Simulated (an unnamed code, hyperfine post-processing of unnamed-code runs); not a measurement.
# Hyperfine shifts in Li2MnSiO4 from spin-polarised DFT, part 2 of 2

How far does Mn shift the 7Li, 29Si and 17O resonances of Li2MnSiO4 at 320 K?

DFT, r2SCAN, plane-wave PAW, default files, collinear spin, scalar-relativistic.

So far: Starting point; The ferromagnetic state; One ion reversed at a time; Other levels of theory.

## Step 5: From fields to shifts

The shift is δ = B · g μB (S + 1) / (3 k_B (T − Θ)) with g = 2; at 320 K and Θ = 0 K one tesla gives 4898 ppm. The anisotropy is a sum over point dipoles on the Mn ions, scaled alike; on atoms bound to Mn, spin in their own p shell adds an anisotropy that this leaves out.

```
site  nucleus  δ_iso (ppm)  with the calculated Θ  reduced anisotropy (ppm)  asymmetry
  Li      7Li         -453                   -414                       962       0.00
  Si     29Si        12500                  11400                     -1670       0.00
   O      17O        17300                  15800                      4500       0.14
```

The reduced anisotropy is δ_zz − δ_iso, with zz the principal value farthest from δ_iso. The Weiss constant adds its own doubt: exchange couplings from semilocal functionals can miss even their sign, and a Θ lower by 100 K would lower every shift by 24 %.

7Li MAS at 9.4 T (155.6 MHz), 30 kHz, 320 K; contact and dipolar shift alone, no orbital or quadrupolar part; lines under 1.5 % of the strongest are left out. Lines of the NMR spectrum (strongest = 100):

```
position (ppm)      label  intensity
       -1224.0      Li -4        4.0
       -1031.2      Li -3         23
        -838.3      Li -2         96
        -645.5      Li -1        100
        -452.6  Li centre         52
        -259.7      Li +1         11
         -66.9      Li +2         56
         126.0      Li +3         34
         318.8      Li +4         24
         511.7      Li +5        8.4
         704.6      Li +6        2.7
```

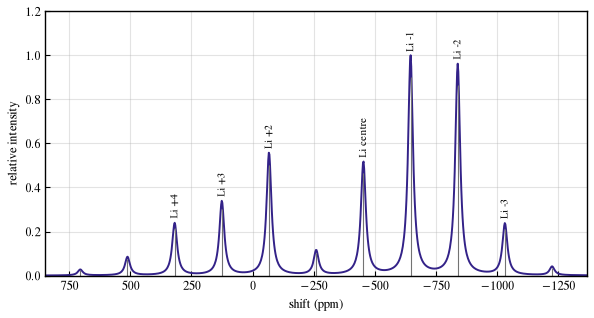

The NMR spectrum, broadened with Lorentzians of width 24 ppm; bars mark the lines.

29Si MAS at 9.4 T (79.6 MHz), 30 kHz, 320 K; contact and dipolar shift alone, no orbital or quadrupolar part; lines under 1.5 % of the strongest are left out. Lines of the NMR spectrum (strongest = 100):

```
position (ppm)      label  intensity
       10598.6      Si -5        3.9
       10975.6      Si -4         14
       11352.6      Si -3         25
       11729.6      Si -2         51
       12106.6      Si -1         14
       12483.6  Si centre         47
       12860.6      Si +1        100
       13237.6      Si +2         64
       13614.6      Si +3         11
       13991.6      Si +4        2.0
```

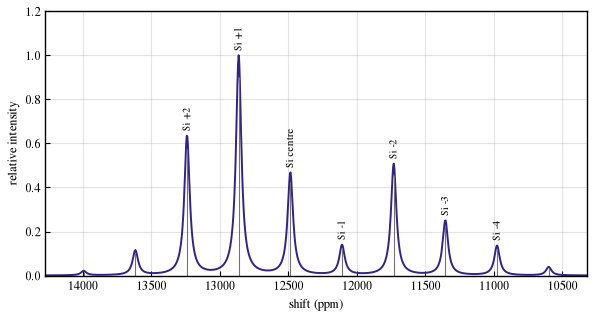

The NMR spectrum, broadened with Lorentzians of width 47 ppm; bars mark the lines.

## Step 6: A run that failed

One trial run was spoilt on purpose (a U on a shell that isn't there).

The input, input.yaml:

```yaml
crystal:
  lattice:
    - [9.027464, 0.0, 0.0]
    - [0.0, 4.513732, 0.0]
    - [-2.256866, -2.256866, 4.280301]
  atoms:
    - { symbol: Mn, position: [0.25, 0.4999998741, 0.0], spin: 5.0 }
    - { symbol: Mn, position: [0.75, 0.4999998741, 0.0], spin: 5.0 }
    - { symbol: Si, position: [0.0, -3.44e-08, 0.0] }
    - { symbol: Si, position: [0.5, -3.44e-08, 0.0] }
    - { symbol: O, position: [0.3388601815, 0.6777204375, 0.7767727657] }
    - { symbol: O, position: [0.8388601815, 0.6777204375, 0.7767727657] }
    - { symbol: O, position: [0.0495261255, 0.0990522686, 0.7767727292] }
    - { symbol: O, position: [0.5495261255, 0.0990522686, 0.7767727292] }
    - { symbol: O, position: [0.1611398185, 0.9009476718, 0.2232272343] }
    - { symbol: O, position: [0.6611398185, 0.9009476718, 0.2232272343] }
    - { symbol: O, position: [0.4504738745, 0.3222795395, 0.2232272708] }
    - { symbol: O, position: [0.9504738745, 0.3222795395, 0.2232272708] }
    - { symbol: Li, position: [0.1250000389, 0.7500001363, 0.5000000297] }
    - { symbol: Li, position: [0.6250000389, 0.7500001363, 0.5000000297] }
    - { symbol: Li, position: [0.3749999611, 0.2500001066, 0.4999999703] }
    - { symbol: Li, position: [0.8749999611, 0.2500001066, 0.4999999703] }
magnetization:
  spin_polarized: true
kpoints:
  mp_grid: { grid: [3, 6, 6] }
scf:
  lower_state_search: "off"
  occupations: { method: fermi_dirac, width: 0.02 }
  max_iter: 50
hamiltonian:
  xc: r2scan
  hubbard: { sites: [{ species: Si, l: f, u_eff: 30.0 }] }
output:
  efg:
    contact_densities: true
    quadrupole_moments_barn: { Mn: 0.33, O: -0.02558, Li: -0.0401 }
  forces: true
```

Started as:

```sh
dft run input.yaml --threads 4 --pin off --max-ram 8192MiB --backend cpu --events-out ev --progress --plain --runs-dir out
```

The program printed:

```text
Error: inconsistent input (hamiltonian.hubbard.sites[].l, hamiltonian.hubbard.sites[].shell): the file of Si doesn't list 4f, and it can't be added: PBE doesn't bind the shell 4f of the free atom, whose level lies at +1.08 eV. Type an atom or ion with it (hamiltonian.pseudopotentials.projection_atoms), take another file or name another shell
```

Elapsed: 0.1 s, on 4 threads of Intel Xeon 6975P-C (Granite Rapids), shared host; peak memory 0.11 GiB.

The program refused it. It gives no fields.

## Step 7: What came out

* spin of Mn: 2.50
* Weiss constant, mean field (rough, not used): -29 K
* 7Li contact shift at 320 K, Θ = 0 K: -453 ppm
* 29Si contact shift at 320 K, Θ = 0 K: 12500 ppm
* 17O contact shift at 320 K, Θ = 0 K: 17300 ppm

**Reading.** At 320 K the Mn moments shift 7Li on Li by -453 ppm, 29Si on Si by 12500 ppm and 17O on O by 17300 ppm, scaled with a pure Curie law. No measured Weiss constant is at hand, and the one from single flips is too rough to scale with, so the shifts are given for a pure Curie law; each 30 K of Θ would move them by about 9 %. The flip reverses only 2 of the 4 nearest couplings; if all are alike and farther ones are small, Θ would be near -59 K, and at 320 K every shift would be 0.84 times the value at Θ = 0. The calculated Θ of -29 K would multiply them by 0.92. Over the levels shown that keep the moment, the field at Li runs from -0.0924 T (r2SCAN) to -0.0223 T (PBEsol). 1 further run of this session (trial settings, or flips that did not finish) is not shown. The shift of Li is negative: the spin density at the nucleus is opposite to the Mn moments, the mark of spin polarisation outweighing delocalisation. All this holds only well above the ordering temperature and the strongest exchange, neither of which is computed. The orbital (chemical) shift and the pseudocontact shift from g anisotropy are not included. For anions bound to the magnetic ion the point-dipole anisotropy lacks the spin in their own p orbitals, and their lines are broad and relax fast. The dipole sum is for a spherical crystallite; bulk susceptibility, which broadens real lines, and quadrupolar couplings are left out.

[Logs are printed without paths, hosts, clocks, repeated set-up lines and the standing remarks that a program may print on its own settings, such as how far it seeks lower states.]

[Hosts, paths, dates, database ids (printed as entryN), source tags and the programs' standing remarks are cut or masked in the printed files.]
